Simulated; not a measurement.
**V_F (site 2) (0) in a 24-atom cell of SrMgF4 (Cmc2_1)**

Aim: the structure, spin and electronic states of V_F (site 2) in SrMgF4 (Cmc2_1) with charge 0. The model is a cell of 24 host atoms with 1 F taken out.

Calculated with an electronic-structure code; plane-wave PAW DFT, PBEsol; relaxation and single points of a defect supercell.

## Step 1: Set-up

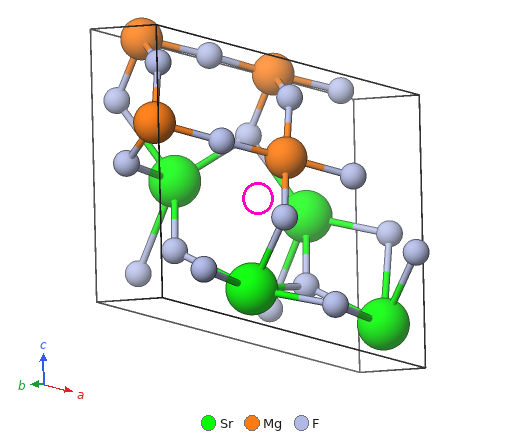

The cell as given, slightly off an axis (strontium green, magnesium orange, fluorine light blue). A ring marks the centre wherever it is empty. Some periodic images of atoms are drawn too.

The cell holds 23 atoms: 4 Sr, 4 Mg and 15 F. Its edges and angles: a = 7.859 Å, b = 5.605 Å, c = 7.503 Å, α = 90.0°, β = 105.2°, γ = 90.0°. It derives from SrMgF4 (space group Cmc2_1). Nearest the centre at fractional (0.419, 0.192, 0.677): Mg4 at 1.96 Å, Sr2 at 2.48 Å, Sr13 at 2.48 Å, F9 at 2.75 Å, F6 at 2.78 Å, F8 at 2.79 Å, F20 at 2.79 Å, F11 at 2.85 Å.

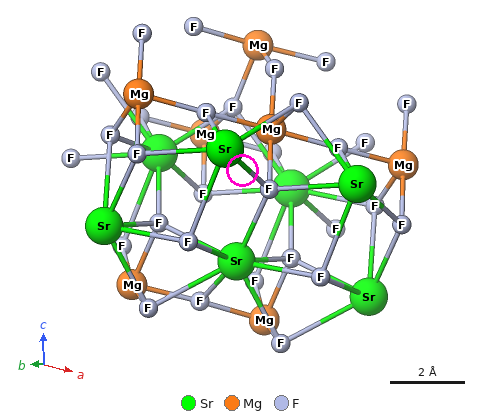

The atoms within 5 Å of the centre. A ring marks the centre wherever it is empty.

Structure file:

```xyz
23
Lattice="7.8591 0.0000 0.0000 0.0000 0.0000 -5.6054 -1.9648 7.2410 0.0000" Properties=species:S:1:pos:R:3 pbc="T T T"
Sr    1.9648    2.3139   -5.3852
Sr    0.0000    4.9270   -2.5825
Mg    0.0000    1.2163   -2.2706
Mg    1.9648    6.0247   -5.0733
F     0.0000    2.3372   -3.8780
F     1.9648    6.7305   -3.1747
F     0.0000    0.5104   -0.3720
F     0.0000    2.9273   -1.1927
F     1.9648    4.3137   -3.9954
F     1.9648    1.2430   -2.1316
F     0.0000    5.9980   -4.9343
Sr    5.8943    2.3139   -5.3852
Sr    3.9295    4.9270   -2.5825
Mg    3.9295    1.2163   -2.2706
Mg    5.8943    6.0247   -5.0733
F     3.9295    2.3372   -3.8780
F     5.8943    4.9038   -1.0753
F     5.8943    6.7305   -3.1747
F     3.9295    0.5104   -0.3720
F     3.9295    2.9273   -1.1927
F     5.8943    4.3137   -3.9954
F     5.8943    1.2430   -2.1316
F     3.9295    5.9980   -4.9343
```

The host's dielectric constants go in as inputs: (2.24, 2.16, 2.21) for the electrons alone, (7.57, 17.43, 8.17) with the ions, from a response run on this crystal (DFPT, PBEsol) at that run's own cell.

The cell's shortest repeat is 5.6 Å.

The run is spin-polarised, with the moment locked to 1 μB.

## Step 2: Geometry, PBEsol

Each atom starts 0.08 Å or so off its site in a random direction. Forces are taken at the zone centre alone. The electron count is odd, so at least one spin is unpaired; this run locks the moment at 1 μB.

Input file q0_M1.relax_smeared/input.yaml:

```yaml
crystal:
  lattice:
    - [3.92954106, 0.0, 0.0]
    - [0.0, 0.0, -5.60544369]
    - [-1.96477053, 7.24098905, 0.0]
  atoms:
    - { symbol: Sr, position: [0.6597808, 0.96071774, 0.3195616] }
    - { symbol: Sr, position: [0.3402192, 0.46071774, 0.6804384] }
    - { symbol: Mg, position: [0.08398642, 0.40507469, 0.16797285] }
    - { symbol: Mg, position: [0.91601358, 0.90507469, 0.83202715] }
    - { symbol: F, position: [0.16138358, 0.69183179, 0.32276715] }
    - { symbol: F, position: [0.83861642, 0.19183179, 0.67723285] }
    - { symbol: F, position: [0.9647531, 0.56635688, 0.9295062] }
    - { symbol: F, position: [0.0352469, 0.06635688, 0.0704938] }
    - { symbol: F, position: [0.20213453, 0.21277222, 0.40426906] }
    - { symbol: F, position: [0.79786547, 0.71277222, 0.59573094] }
    - { symbol: F, position: [0.58582825, 0.38026568, 0.1716565] }
    - { symbol: F, position: [0.41417175, 0.88026568, 0.8283435] }
  supercell: [2, 1, 1]
  defects: [{ vacancy: 5 }]
basis:
  ecutwfc: 420
  xc_grid: 2
hamiltonian:
  xc: pbesol
kpoints:
  mp_grid: { grid: [1, 1, 1] }
magnetization:
  spin_polarized: true
  initial_magnetization: 1
  spin_locking: { lock_magnetization: hard }
scf:
  occupations: { method: fermi_dirac, width: 0.01 }
  max_iter: 80
output:
  forces: true
  charged_corrections: { epsilon: [2.24, 2.16, 2.21], static_epsilon: [7.57, 17.43, 8.17] }
relax:
  f_tol: 0.01
  max_steps: 80
  random_displacement: { amplitude: 0.08, seed: 7 }
checkpoint:
  write: "../q0_M1.relax_smeared.run"
  compress: false
  write_wavefunctions: true
  write_every: 100000
```

Run with:

```sh
$ dft run input.yaml --threads 4 --pin off --max-ram 7536MiB --backend cpu --events-out ev --progress --plain --runs-dir out
```

Numbers of over 12 decimals in the logs are rounded to 6 here.

What it wrote:

```text
[... repeated set-up lines and file paths are left out, and long positions are rounded to six places ...]
Engine: dft, x86_64-unknown-linux-gnu
Pseudopotentials: kind: paw
Pseudopotential: Sr, paw, valence charge 10, recommended cutoff 420 eV (normal), Sr.paw
Pseudopotential: Mg, paw, valence charge 10, recommended cutoff 420 eV (normal), Mg.paw
Pseudopotential: F, paw, valence charge 7, recommended cutoff 420 eV (normal), F.paw
Functional definition: PBEsol
  exchange = pbesol_x
  correlation = pbesol_c
Crystal: 23 atoms, lattice volume = 318.992 Å³
Basis set: ecut = 420 eV, 6245 PW (Γ), exchange–correlation on 108×80×108 points (8 copies of the dense FFT grid, shifted against one another)
Bands: 116, of which v1, the nominal top of the filled ones, is band 93 counted from 1 (92 counted from 0)
Symmetry: 1 space group operations
k-points: 1
Non-local potential: Sr, projectors of the file, l = 0: 3, l = 1: 2, l = 2: 2
Non-local potential: Mg, projectors of the file, l = 0: 3, l = 1: 2, l = 2: 1
Non-local potential: F, projectors of the file, l = 0: 2, l = 1: 2, l = 2: 1
PAW form: soft (Blöchl's): semilocal exchange-correlation on the pseudo side does not see the compensation charge
PAW frozen core: Sr, regenerated for the run's functional, and the local potential with it (the file was generated under x = pbe(κ = 0.804, μ = 0.219515), c = pbe(β = 0.066725))
PAW frozen core: Mg, regenerated for the run's functional, and the local potential with it (the file was generated under x = pbe(κ = 0.804, μ = 0.219515), c = pbe(β = 0.066725))
PAW frozen core: F, regenerated for the run's functional, and the local potential with it (the file was generated under x = pbe(κ = 0.804, μ = 0.219515), c = pbe(β = 0.066725))
PAW one-centre angular grid: Sr, 110 points (default); XC on 64 Gauss nodes
PAW one-centre angular grid: Mg, 110 points (default); XC on 64 Gauss nodes
PAW one-centre angular grid: F, 110 points (default); XC on 64 Gauss nodes
Initial density: superposition of atomic densities (chi_scale 0.1, normalization cell, long waves kept (reshape's long-wave potential 0.32 eV rms))
Starting moments: Σ|m| = 1 μB on 23 of 23 sites
Initial wavefunctions: pseudopotential atomic-orbital guess
Functional: x = pbesol(κ = 0.804, μ = 0.123457), c = pbesol(β = 0.046)
SCF iter   1: F=—  HF=-33680.679068 eV  |F-HF|=—  |Δ(HF+E_count)|=         —  Δρ=6.82e-2 (↑6.82e-2 ↓6.70e-2)  dr2=5.28e1  dr2_m=8.40e-2  M=1.000 μB ∫|m|=1.025 μB  β_m=0.30  ethr=3.10e-3  ⟨swp⟩=8.0  Hψ=1254  notcnv=0
preconditioner: auto → Resta (q_TF=auto, 2.491 Å⁻¹)  ε∞=3.9  [insulator: Δε(μ)=1.363 eV  Ē_g=14.671 eV  σ=0.010 eV  W_gap=1.00  n_scr=86 (ndim 8)  ℏωp=25.0 eV  f_vac=0.000  D(μ)=0.00/eV (n_scr^D=0)  ε∞_Penn≈3.9]
spin=Collinear: Resta preconditioning applied to the charge; magnetization (m = ρ↑ − ρ↓) channel mixes plain (no charge-response kernel on spin).
SCF iter   2: F=—  HF=-33668.669711 eV  |F-HF|=—  |Δ(HF+E_count)|=    1.20e1  Δρ=2.88e-2 (↑2.84e-2 ↓2.88e-2)  dr2=1.36e1  dr2_m=5.00e-2  M=1.000 μB ∫|m|=1.021 μB  β_m=0.41  ethr=3.10e-3  ⟨swp⟩=3.0  Hψ=456  notcnv=0  defer=38
SCF iter   3: F=—  HF=-33664.773671 eV  |F-HF|=—  |Δ(HF+E_count)|=    3.90e0  Δρ=1.26e-2 (↑1.14e-2 ↓1.26e-2)  dr2=3.13e0  dr2_m=1.10e-2  M=1.000 μB ∫|m|=1.032 μB  β_m=0.63  ethr=3.10e-3  ⟨swp⟩=3.5  Hψ=430  notcnv=0  defer=38
SCF iter   4: F=—  HF=-33663.709104 eV  |F-HF|=—  |Δ(HF+E_count)|=    1.06e0  Δρ=4.30e-3 (↑3.95e-3 ↓4.30e-3)  dr2=1.77e-1  dr2_m=7.40e-4  M=1.000 μB ∫|m|=1.029 μB  β_m=0.75  ethr=1.69e-3  ⟨swp⟩=3.0  Hψ=401  notcnv=0  defer=38
SCF iter   5: F=—  HF=-33663.734837 eV  |F-HF|=—  |Δ(HF+E_count)|=   2.57e-2  Δρ=2.39e-3 (↑2.39e-3 ↓2.36e-3)  dr2=4.85e-2  dr2_m=8.38e-5  M=1.000 μB ∫|m|=1.029 μB  β_m=0.69  ethr=9.56e-5  ⟨swp⟩=4.0  Hψ=357  notcnv=0  defer=38
SCF iter   6: F=—  HF=-33663.731976 eV  |F-HF|=—  |Δ(HF+E_count)|=   2.86e-3  Δρ=5.56e-4 (↑5.56e-4 ↓5.55e-4)  dr2=3.71e-3  dr2_m=8.50e-6  M=1.000 μB ∫|m|=1.030 μB  β_m=0.75  ethr=2.62e-5  ⟨swp⟩=3.0  Hψ=355  notcnv=0  defer=38
SCF iter   7: F=—  HF=-33663.734686 eV  |F-HF|=—  |Δ(HF+E_count)|=   2.71e-3  Δρ=1.70e-4 (↑1.70e-4 ↓1.69e-4)  dr2=4.27e-4  dr2_m=4.42e-7  M=1.000 μB ∫|m|=1.030 μB  β_m=0.88  ethr=2.01e-6  ⟨swp⟩=2.5  Hψ=361  notcnv=0  defer=38
SCF iter   8: F=—  HF=-33663.735382 eV  |F-HF|=—  |Δ(HF+E_count)|=   6.96e-4  Δρ=8.49e-5 (↑8.40e-5 ↓8.49e-5)  dr2=6.22e-5  dr2_m=8.76e-8  M=1.000 μB ∫|m|=1.030 μB  β_m=0.82  ethr=2.31e-7  ⟨swp⟩=2.0  Hψ=400  notcnv=0  defer=38
SCF iter   9: F=—  HF=-33663.735395 eV  |F-HF|=—  |Δ(HF+E_count)|=   1.28e-5  Δρ=3.66e-5 (↑3.66e-5 ↓3.65e-5)  dr2=1.22e-5  dr2_m=4.21e-8  M=1.000 μB ∫|m|=1.030 μB  β_m=0.79  ethr=3.36e-8  ⟨swp⟩=2.0  Hψ=339  notcnv=0  defer=38
SCF iter  10: F=—  HF=-33663.735399 eV  |F-HF|=—  |Δ(HF+E_count)|=   3.73e-6  Δρ=9.01e-6 (↑9.01e-6 ↓8.82e-6)  dr2=1.09e-6  dr2_m=5.86e-9  M=1.000 μB ∫|m|=1.030 μB  β_m=0.87  ethr=1.35e-9  ⟨swp⟩=4.0  Hψ=763  notcnv=0
SCF iter  11: F=-33663.735400 eV  HF=-33663.735400 eV  |F-HF|=6.43e-9  |Δ(HF+E_count)|=   1.02e-6  Δρ=2.46e-6 (↑2.46e-6 ↓2.41e-6)  dr2=8.10e-8  dr2_m=1.26e-10  M=1.000 μB ∫|m|=1.030 μB  ethr=5.89e-10  ⟨swp⟩=3.0  Hψ=584  notcnv=0
SCF 1 converged in 11 iterations: F = -33663.735400 eV  dr2 = 8.10e-8
  greatest PAW one-centre occupation: 1.000 electrons in one spin orbital (limit 2), on the Mg atom at site 14 (counted from 0), in its partial waves of l = 0
relax step   1: F+E_penalty+E_count = -33663.73540006 eV  Δ(F+E_penalty+E_count) = +0.000e0 eV  max|allowed force component| = 1.561e0 eV/Å  Δτ_max = 0.0000 Å  (11 SCF iters, dr2 threshold 2.50e-6 eV, accepted)
[... the SCF cycles and remarks between the steps are left out from here to the last step ...]
relax step   2: F+E_penalty+E_count = -33664.17374911 eV  Δ(F+E_penalty+E_count) = -4.383e-1 eV  max|allowed force component| = 1.076e0 eV/Å  Δτ_max = 0.1979 Å  (6 SCF iters, dr2 threshold 1.00e-4 eV, accepted)
relax step   3: F+E_penalty+E_count = -33664.46348637 eV  Δ(F+E_penalty+E_count) = -2.897e-1 eV  max|allowed force component| = 4.551e-1 eV/Å  Δτ_max = 0.2000 Å  (6 SCF iters, dr2 threshold 7.24e-5 eV, accepted)
relax step   4: F+E_penalty+E_count = -33664.51274138 eV  Δ(F+E_penalty+E_count) = -4.926e-2 eV  max|allowed force component| = 1.074e-1 eV/Å  Δτ_max = 0.0865 Å  (6 SCF iters, dr2 threshold 3.70e-5 eV, accepted)
relax step   5: F+E_penalty+E_count = -33664.51768961 eV  Δ(F+E_penalty+E_count) = -4.948e-3 eV  max|allowed force component| = 2.805e-2 eV/Å  Δτ_max = 0.0536 Å  (7 SCF iters, dr2 threshold 7.20e-7 eV, accepted)
relax step   6: F+E_penalty+E_count = -33664.51909965 eV  Δ(F+E_penalty+E_count) = -1.410e-3 eV  max|allowed force component| = 1.154e-2 eV/Å  Δτ_max = 0.0259 Å  (7 SCF iters, accepted)
relax step   7: F+E_penalty+E_count = -33664.51950701 eV  Δ(F+E_penalty+E_count) = -4.074e-4 eV  max|allowed force component| = 4.376e-3 eV/Å  Δτ_max = 0.0140 Å  (7 SCF iters, accepted)
SCF iter   1: F=—  HF=-33664.520523 eV  |F-HF|=—  |Δ(HF+E_count)|=         —  Δρ=6.53e-4 (↑6.53e-4 ↓5.78e-4)  dr2=3.02e-3  dr2_m=1.83e-5  M=1.000 μB ∫|m|=1.038 μB  β_m=0.30  ethr=1.78e-5  ⟨swp⟩=7.0  Hψ=648  notcnv=0  defer=39
SCF iter   2: F=—  HF=-33664.520015 eV  |F-HF|=—  |Δ(HF+E_count)|=   5.08e-4  Δρ=4.39e-4 (↑4.39e-4 ↓3.88e-4)  dr2=1.42e-3  dr2_m=9.15e-6  M=1.000 μB ∫|m|=1.038 μB  β_m=0.61  ethr=1.63e-6  ⟨swp⟩=1.5  Hψ=269  notcnv=0  defer=39
SCF iter   3: F=—  HF=-33664.519603 eV  |F-HF|=—  |Δ(HF+E_count)|=   4.12e-4  Δρ=6.21e-5 (↑6.19e-5 ↓6.21e-5)  dr2=2.51e-5  dr2_m=1.26e-7  M=1.000 μB ∫|m|=1.038 μB  β_m=0.67  ethr=7.67e-7  ⟨swp⟩=2.0  Hψ=316  notcnv=0  defer=39
SCF iter   4: F=—  HF=-33664.519611 eV  |F-HF|=—  |Δ(HF+E_count)|=   7.83e-6  Δρ=2.67e-5 (↑2.64e-5 ↓2.67e-5)  dr2=5.86e-6  dr2_m=2.29e-8  M=1.000 μB ∫|m|=1.038 μB  β_m=0.74  ethr=1.36e-8  ⟨swp⟩=2.0  Hψ=346  notcnv=0  defer=39
SCF iter   5: F=—  HF=-33664.519611 eV  |F-HF|=—  |Δ(HF+E_count)|=   5.98e-7  Δρ=6.65e-6 (↑6.64e-6 ↓6.65e-6)  dr2=6.59e-7  dr2_m=1.08e-9  M=1.000 μB ∫|m|=1.038 μB  β_m=0.73  ethr=3.17e-9  ⟨swp⟩=2.0  Hψ=346  notcnv=0  defer=39
iter 6 did not close the SCF: its close was put off for a magnetic moment that had not settled (scf_convergence_deferred on its scf_iter line)
SCF iter   6: F=-33664.519611 eV  HF=-33664.519611 eV  |F-HF|=4.19e-8  |Δ(HF+E_count)|=   5.45e-8  Δρ=2.65e-6 (↑2.65e-6 ↓2.61e-6)  dr2=7.71e-8  dr2_m=5.59e-10  M=1.000 μB ∫|m|=1.038 μB  β_m=0.86  ethr=5.41e-11  ⟨swp⟩=4.5  Hψ=756  notcnv=0
SCF iter   7: F=-33664.519611 eV  HF=-33664.519611 eV  |F-HF|=1.34e-8  |Δ(HF+E_count)|=   6.41e-8  Δρ=1.67e-6 (↑1.67e-6 ↓1.65e-6)  dr2=2.03e-8  dr2_m=1.06e-11  M=1.000 μB ∫|m|=1.038 μB  ethr=4.17e-11  ⟨swp⟩=2.0  Hψ=727  notcnv=0
SCF 8 converged in 7 iterations: F = -33664.519611 eV  dr2 = 2.03e-8
relax step   8: F+E_penalty+E_count = -33664.51961115 eV  Δ(F+E_penalty+E_count) = -1.041e-4 eV  max|allowed force component| = 3.457e-3 eV/Å  Δτ_max = 0.0134 Å  (7 SCF iters, accepted)
NSCF: frozen V_eff on 1 k-points
the band table was solved once a step of the walk had ended and its energy, with any forces and stress, was formed, with the checks that follow a solve (1120 applications of the Hamiltonian). They found nothing against the state; [...]
SCF converged after 7 iterations
Stability checked in part: among states of this total moment the steps that led to this state did not find it unstable. No probe was made; neither looks for a lower state of another moment (fixed_total_moment; see scf.lower_state_search)
Magnetization: 1.0000 μB (93.0000 up, 92.0000 down)
Absolute magnetization: 1.0383 μB (∫|ρ↑−ρ↓|, with the PAW one-centre terms)
Spin contamination: 0.0009 ħ² per cell (⟨S²⟩ above its minimum at these occupations)
Per-site moments (μB) at R_I (Å): [(0.00735664, 1.010258), (0.017108, 0.995854), (0.00146907, 0.798908), [... 20 left out ...]
Free energy (F): -33664.519611 eV
Harris-Foulkes:  -33664.519611 eV  (|F-HF|=1.34e-8)
Internal energy: -33664.519611 eV  (E = F + TS)
E sigma→0 (E₀):  -33664.519611 eV
Fermi energy:    8.374681 (↑ 9.165125, ↓ 5.790128) eV
--- Per-component energies (eV) ---
  E_band       = -2176.904976
  E_kinetic    = 4399.589696
  E_local      = -18482.988612  (includes V_loc(G=0)·N_el)
  E_nonlocal   = 2304.006166
  E_hartree    = 6597.526432
  E_xc         = -1992.681159
  E_vxc        = -2331.730378  (∫ρ·V_xc dr)
  E_paw        = -14608.664361  (= ΣΔE_a)
  E_vpaw       = -1260.859849  (= ΣTr[D̂ρ^β])
  E_aug_tail   = 0.030510  (compensation charges beyond the density's cutoff)
  E_ewald      = -11882.747762
  E_core_change = 1.409478  (= ΣΔE_core)
  E_smearing   = -0.000000  (= −TS)
  E_closure    = -0.000000  (closes the sum)
  Σ components = -33664.519611   (vs F -33664.519611, Δ=0.00e0)
--- Forces (eV/Å), atoms counted from 1 ---
  atom   1  Sr    -0.00048280     0.00097972     0.00086014
  atom   2  Sr    -0.00107812    -0.00145754     0.00065528
  atom   3  Mg     0.00044764     0.00209284     0.00162027
  atom   4  Mg    -0.00080315    -0.00046360     0.00181583
  atom   5  F      0.00238651     0.00163887    -0.00120768
  atom   6  F      0.00038001     0.00030741     0.00085414
  atom   7  F     -0.00001795     0.00006429    -0.00033117
  atom   8  F      0.00225165    -0.00020805     0.00100173
  atom   9  F     -0.00132213    -0.00248263    -0.00094050
  atom  10  F      0.00025863    -0.00113539    -0.00272915
  atom  11  F     -0.00011428     0.00137571    -0.00001160
  atom  12  Sr    -0.00059925    -0.00016172    -0.00169591
  atom  13  Sr     0.00045847     0.00048222    -0.00155827
  atom  14  Mg    -0.00115657     0.00336973     0.00186850
  atom  15  Mg    -0.00045900    -0.00161641     0.00147921
  atom  16  F     -0.00185193    -0.00219249    -0.00112734
  atom  17  F      0.00063399     0.00106706     0.00090856
  atom  18  F     -0.00125677    -0.00119319     0.00193717
  atom  19  F      0.00115989    -0.00320353    -0.00005416
  atom  20  F     -0.00040989    -0.00040841     0.00054242
  atom  21  F      0.00033604     0.00345736    -0.00101395
  atom  22  F     -0.00054779    -0.00191810    -0.00090138
  atom  23  F      0.00179519     0.00160489    -0.00196614
  max |Σ_I F_I| component: 8.40e-6 eV/Å
--- Band table (eV) ---
  k-point 0 ↑: bands = ["-67.6343", "-67.4406", "-67.4137", "-67.3326", [... 108 left out ...] "14.3430", "14.3789", "14.6150", "14.6474"]
  k-point 0 ↓: bands = ["-67.6095", "-67.4386", "-67.4116", "-67.3309", [... 108 left out ...] "14.3929", "14.4926", "14.6757", "14.7652"]
--- Relaxed structure (8 steps of the walk, 8 accepted, 0 SCFs on fresh bases) ---
  F+E_penalty+E_count = -33664.51961115 eV   max|allowed force component| = 3.457e-3 eV/Å
  atoms:
    - { symbol: Sr, position: [0.325576, 0.955396, 0.303371] }
    - { symbol: Sr, position: [0.167730, 0.470309, 0.681666] }
    - { symbol: Mg, position: [0.040567, 0.407966, 0.162961] }
    - { symbol: Mg, position: [0.460572, 0.901746, 0.838730] }
    - { symbol: F, position: [0.076663, 0.696080, 0.310589] }
    - { symbol: F, position: [0.488444, 0.553961, 0.916276] }
    - { symbol: F, position: [0.012746, 0.068120, 0.076184] }
    - { symbol: F, position: [0.114458, 0.223266, 0.409039] }
    - { symbol: F, position: [0.393206, 0.727003, 0.593217] }
    - { symbol: F, position: [0.287588, 0.379292, 0.147398] }
    - { symbol: F, position: [0.213745, 0.871324, 0.854976] }
    - { symbol: Sr, position: [0.832656, 0.970345, 0.323474] }
    - { symbol: Sr, position: [0.673269, 0.478157, 0.667562] }
    - { symbol: Mg, position: [0.541353, 0.402830, 0.161448] }
    - { symbol: Mg, position: [0.958464, 0.911349, 0.836585] }
    - { symbol: F, position: [0.581338, 0.687041, 0.318590] }
    - { symbol: F, position: [0.922720, 0.195729, 0.679694] }
    - { symbol: F, position: [0.971314, 0.565892, 0.921394] }
    - { symbol: F, position: [0.527033, 0.057957, 0.079632] }
    - { symbol: F, position: [0.591294, 0.215520, 0.408063] }
    - { symbol: F, position: [0.904543, 0.725370, 0.593581] }
    - { symbol: F, position: [0.794339, 0.378755, 0.177466] }
    - { symbol: F, position: [0.706494, 0.885968, 0.826579] }
```

It took 8.3 s on 4 threads of Intel Xeon 6975P-C (Granite Rapids), shared host; peak memory 0.59 GiB; 29 s of CPU time.

(Continued in part 2 of 2.)

[Logs are printed without paths, hosts, clocks, repeated set-up lines and the standing remarks that a program may print on its own settings, such as how far it seeks lower states.]

[Hosts, paths, dates, database ids (printed as entryN), source tags and the programs' standing remarks are cut or masked in the printed files.]

[A defect's name tells the site on which it was built; relaxed atoms can leave that site.]

[For some hosts the program warned that the k-mesh of the response run may be too coarse for force constants and the static dielectric constant; such warnings are not shown here.]
